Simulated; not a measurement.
**Geometry relaxation, with input and output: BNH2F2**

BNH2F2, computed with RKS PBE0-D4/def2-TZVP.

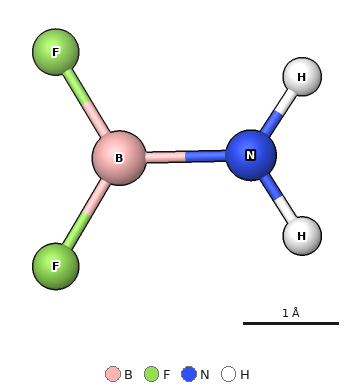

**Figure 1.** The input geometry (ball-and-stick view, seen on its broad side). Bond lengths as drawn: B–F 1.32 Å, B–N 1.41 Å and H–N 1.01 Å.

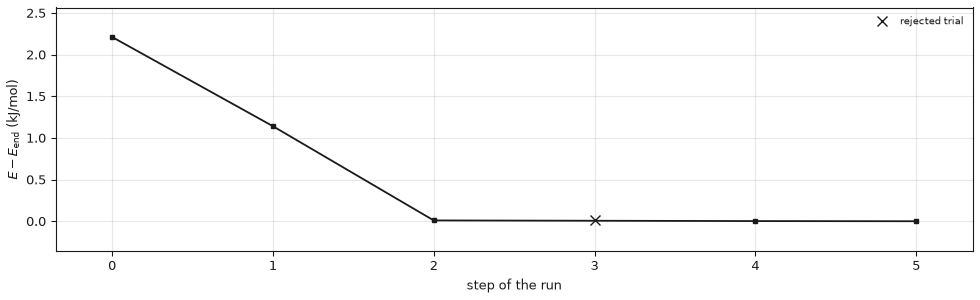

**Figure 2.** Progress of the relaxation, step by step (the first geometry is step 0 here and step 1 in the log).

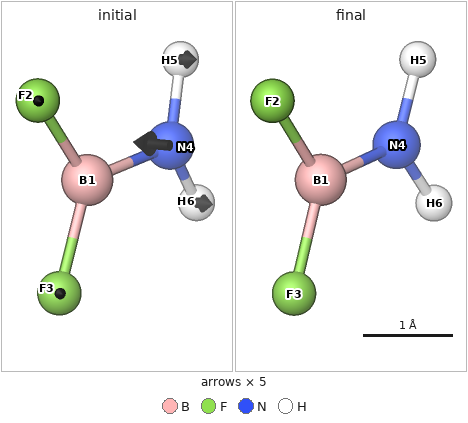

**Figure 3.** Before (left) and after (right) the relaxation, at one scale (ball-and-stick view, seen at a tilt). The black arrows give the displacements, magnified 5 times. N4 moves most after the best rigid fit: 0.10 Å. Largest moves by element: N 0.10 Å, H 0.04 Å, F 0.02 Å, B 0.01 Å. Distances before and after: B1–N4 1.406 → 1.392 Å, B1–F2 1.324 → 1.330 Å. After 5 geometry steps the energy has fallen by 2.21 kJ/mol. Largest force component: 0.5 eV/Å at the start, 0.0038 eV/Å at the end. The line search rejected the trial step at point 3 (counted from 0) and went back. (Atoms are counted from 1 in the order of the input.)

These pictures come from the run below.

## Input file
```yaml
crystal:
  periodic: [false, false, false]
  atoms:
    - {symbol: B, position_ang: [-1.076064, 0.433114, -0.274925]}
    - {symbol: F, position_ang: [-1.861807, -0.396797, -0.942814]}
    - {symbol: F, position_ang: [-1.102708, 1.718659, -0.589310]}
    - {symbol: N, position_ang: [-0.205226, -0.045639, 0.719721]}
    - {symbol: H, position_ang: [-0.296889, -0.981436, 1.077901]}
    - {symbol: H, position_ang: [0.267871, 0.589861, 1.339902]}
basis:
  gaussian: {orbitals: def2-TZVP}
hamiltonian: {xc: pbe0, dispersion: d4}
relax: {f_tol: 0.005, max_steps: 200}
```

Command:
```bash
dft run in.yaml --threads 8 --pin off --events-out ev --progress --plain --max-ram 19148MiB
```

## Log
```
Functional definition: PBE0
  name "PBE0"
  cite "Adamo & Barone, J. Chem. Phys. 110, 6158 (1999) doi:10.1063/1.478522"
  cite "Perdew, Burke & Ernzerhof, Phys. Rev. Lett. 77, 3865 (1996) doi:10.1103/PhysRevLett.77.3865"
  parent pbe
  parameter a = 0.25
  parameter kappa = 0.804
  parameter beta = 0.06672455060314922
  exchange = (1 - a)*pbe_x(kappa = kappa, mu = beta*pi^2/3) + a*exact_x
  correlation = pbe_c(beta = beta)
724 factors; their error is unknown
mean field evaluation 1: about -7626.4021 eV, gradient 6.3e1 eV
mean field evaluation 2: about -7622.0354 eV, gradient 7.7e1 eV
mean field evaluation 4: about -7632.7555 eV, gradient 3.1e0 eV
mean field evaluation 8: about -7632.7972 eV, gradient 2.7e-2 eV
mean field -7632.79718130 eV, -280.5001227170 hartree, gradient 4.8e-5 eV, S^2 0.000000; 0 other end points of the search recorded, 0 dependent functions left out
the calculation of the forces begins
reference -7632.79720718 eV, -280.5001236681 hartree; 16, 16 occupied and 120, 120 virtual orbitals, 724 factors
relax step   1: F+E_penalty+E_count = -7632.85333561 eV  Δ(F+E_penalty+E_count) = +0.000e0 eV  max|allowed force component| = 4.996e-1 eV/Å  Δτ_max = 0.0000 Å  (24 SCF iters, accepted)
these checks for a lower state are left out or cut short: starts, cluster_reference, orbital_swaps, neighbouring_geometries, increment
724 factors; their error is unknown
mean field evaluation 16: about -7632.7700 eV, gradient 2.0e0 eV
mean field -7632.80828745 eV, -280.5005308604 hartree, gradient 1.3e-5 eV, S^2 0.000000; 0 other end points of the search recorded, 0 dependent functions left out
the calculation of the forces begins
reference -7632.80831332 eV, -280.5005318114 hartree; 16, 16 occupied and 120, 120 virtual orbitals, 724 factors
relax step   2: F+E_penalty+E_count = -7632.86443508 eV  Δ(F+E_penalty+E_count) = -1.110e-2 eV  max|allowed force component| = 3.076e-1 eV/Å  Δτ_max = 0.0262 Å  (29 SCF iters, accepted)
these checks for a lower state are left out or cut short: starts, cluster_reference, orbital_swaps, neighbouring_geometries, increment
724 factors; their error is unknown
mean field -7632.82002013 eV, -280.5009620284 hartree, gradient 1.3e-5 eV, S^2 0.000000; 0 other end points of the search recorded, 0 dependent functions left out
the calculation of the forces begins
reference -7632.82004597 eV, -280.5009629781 hartree; 16, 16 occupied and 120, 120 virtual orbitals, 724 factors
relax step   3: F+E_penalty+E_count = -7632.87616068 eV  Δ(F+E_penalty+E_count) = -1.173e-2 eV  max|allowed force component| = 6.800e-2 eV/Å  Δτ_max = 0.0745 Å  (29 SCF iters, accepted)
these checks for a lower state are left out or cut short: starts, cluster_reference, orbital_swaps, neighbouring_geometries, increment
724 factors; their error is unknown
mean field evaluation 32: about -7632.8199 eV, gradient 2.2e-1 eV
mean field -7632.81995600 eV, -280.5009596718 hartree, gradient 1.1e-5 eV, S^2 0.000000; 0 other end points of the search recorded, 0 dependent functions left out
the calculation of the forces begins
reference -7632.81998182 eV, -280.5009606205 hartree; 16, 16 occupied and 120, 120 virtual orbitals, 724 factors
relax step   4: F+E_penalty+E_count = -7632.87610039 eV  Δ(F+E_penalty+E_count) = +6.030e-5 eV  max|allowed force component| = 8.194e-2 eV/Å  Δτ_max = 0.0026 Å  (30 SCF iters, rejected (line search))
these checks for a lower state are left out or cut short: starts, cluster_reference, orbital_swaps, neighbouring_geometries, increment
724 factors; their error is unknown
mean field -7632.82010101 eV, -280.5009650008 hartree, gradient 1.1e-5 eV, S^2 0.000000; 0 other end points of the search recorded, 0 dependent functions left out
the calculation of the forces begins
reference -7632.82012684 eV, -280.5009659502 hartree; 16, 16 occupied and 120, 120 virtual orbitals, 724 factors
relax step   5: F+E_penalty+E_count = -7632.87624138 eV  Δ(F+E_penalty+E_count) = -8.069e-5 eV  max|allowed force component| = 8.617e-3 eV/Å  Δτ_max = 0.0012 Å  (31 SCF iters, accepted)
these checks for a lower state are left out or cut short: starts, cluster_reference, orbital_swaps, neighbouring_geometries, increment
724 factors; their error is unknown
mean field -7632.82012028 eV, -280.5009657088 hartree, gradient 1.1e-5 eV, S^2 0.000000; 0 other end points of the search recorded, 0 dependent functions left out
the calculation of the forces begins
reference -7632.82014611 eV, -280.5009666581 hartree; 16, 16 occupied and 120, 120 virtual orbitals, 724 factors
relax step   6: F+E_penalty+E_count = -7632.87626205 eV  Δ(F+E_penalty+E_count) = -2.067e-5 eV  max|allowed force component| = 3.773e-3 eV/Å  Δτ_max = 0.0021 Å  (32 SCF iters, accepted)
724 factors; their error is unknown
mean field evaluation 64: about -7632.8201 eV, gradient 2.4e-4 eV
mean field -7632.82012028 eV, -280.5009657088 hartree, gradient 4.5e-5 eV, S^2 0.000000; 1 other end points of the search recorded, 0 dependent functions left out
the calculation of the forces begins
reference -7632.82014611 eV, -280.5009666581 hartree; 16, 16 occupied and 120, 120 virtual orbitals, 724 factors
Total energy: -7632.87628788 eV, -280.5030298303 hartree
Atom 0 at    -1.081392     0.433050    -0.263163 Å, force    -0.003329     0.001803    -0.003773 eV/Å
Atom 1 at    -1.854774    -0.396509    -0.957135 Å, force     0.002406    -0.000045     0.002599 eV/Å
Atom 2 at    -1.095532     1.718148    -0.604059 Å, force     0.001636    -0.002223     0.002266 eV/Å
Atom 3 at    -0.285789    -0.027186     0.782434 Å, force    -0.000920     0.000568    -0.001174 eV/Å
Atom 4 at    -0.261528    -0.992707     1.054651 Å, force     0.000237     0.000331     0.000111 eV/Å
Atom 5 at     0.304192     0.582965     1.317747 Å, force    -0.000030    -0.000435    -0.000029 eV/Å
Dipole moment:     0.323958    -0.187408     0.425805 e Å
```

## Trajectory as extended XYZ (Å, eV, eV/Å), 6 frames, from step=1 to step=6
```
6
Properties=species:S:1:pos:R:3:forces:R:3 step=1 energy=-7632.85334
B    -1.0761    0.4331   -0.2749    0.4996  -0.2525   0.4349
F    -1.8618   -0.3968   -0.9428   -0.1527  -0.0682  -0.1380
F    -1.1027    1.7187   -0.5893   -0.0614   0.1848  -0.0964
N    -0.2052   -0.0456    0.7197   -0.4175   0.1506  -0.0168
H    -0.2969   -0.9814    1.0779    0.0858   0.0469  -0.0836
H     0.2679    0.5899    1.3399    0.0462  -0.0616  -0.1001
6
Properties=species:S:1:pos:R:3:forces:R:3 step=2 energy=-7632.86444
B    -1.0736    0.4321   -0.2743    0.2471  -0.1404   0.3076
F    -1.8619   -0.3966   -0.9459   -0.0641  -0.0319  -0.0951
F    -1.1023    1.7194   -0.5925   -0.0199   0.0906  -0.0748
N    -0.2259   -0.0407    0.7350   -0.2592   0.0914   0.0022
H    -0.2884   -0.9858    1.0726    0.0680   0.0507  -0.0610
H     0.2773    0.5893    1.3356    0.0280  -0.0606  -0.0789
6
Properties=species:S:1:pos:R:3:forces:R:3 step=3 energy=-7632.87616
B    -1.0811    0.4330   -0.2637   -0.0137   0.0076  -0.0160
F    -1.8554   -0.3955   -0.9573   -0.0057  -0.0187  -0.0037
F    -1.0967    1.7178   -0.6045    0.0076   0.0182   0.0025
N    -0.2840   -0.0274    0.7798    0.0422  -0.0265   0.0680
H    -0.2615   -0.9923    1.0567   -0.0107   0.0223  -0.0233
H     0.3038    0.5820    1.3195   -0.0198  -0.0029  -0.0275
6
Properties=species:S:1:pos:R:3:forces:R:3 step=4 energy=-7632.87610 accepted=F
B    -1.0810    0.4330   -0.2635   -0.0118   0.0048  -0.0030
F    -1.8551   -0.3963   -0.9571    0.0071  -0.0008   0.0041
F    -1.0959    1.7182   -0.6041    0.0056  -0.0051   0.0035
N    -0.2852   -0.0273    0.7820   -0.0400   0.0231  -0.0531
H    -0.2609   -0.9907    1.0554   -0.0060  -0.0819   0.0124
H     0.3033    0.5809    1.3178    0.0450   0.0600   0.0361
6
Properties=species:S:1:pos:R:3:forces:R:3 step=5 energy=-7632.87624
B    -1.0816    0.4332   -0.2634    0.0049  -0.0011  -0.0038
F    -1.8551   -0.3962   -0.9573    0.0001  -0.0036   0.0035
F    -1.0960    1.7182   -0.6043    0.0019   0.0015   0.0044
N    -0.2843   -0.0275    0.7809   -0.0025  -0.0005   0.0081
H    -0.2616   -0.9922    1.0558   -0.0047  -0.0049  -0.0072
H     0.3038    0.5823    1.3187    0.0002   0.0086  -0.0050
6
Properties=species:S:1:pos:R:3:forces:R:3 step=6 energy=-7632.87626
B    -1.0814    0.4330   -0.2632   -0.0033   0.0018  -0.0038
F    -1.8548   -0.3965   -0.9571    0.0024   0.0000   0.0026
F    -1.0955    1.7181   -0.6041    0.0016  -0.0022   0.0023
N    -0.2858   -0.0272    0.7824   -0.0009   0.0006  -0.0012
H    -0.2615   -0.9927    1.0547    0.0002   0.0003   0.0001
H     0.3042    0.5830    1.3177    0.0000  -0.0004   0.0000
```

## Key numbers

- outcome: converged
- total energy: −7632.8763 eV
- mean-field energy: −7632.8201 eV
- dispersion energy: −0.0561 eV
- SCF solution under orbital rotations: stable
- largest force (length of the vector) at the end: 0.005 eV/Å
- dipole moment: 2.72 D
- hardware: 8 threads of Intel Xeon, 31 GiB of memory available, shared host
- wall time: 3.4 s (CPU time 20 s)
- peak memory: 0.46 GiB
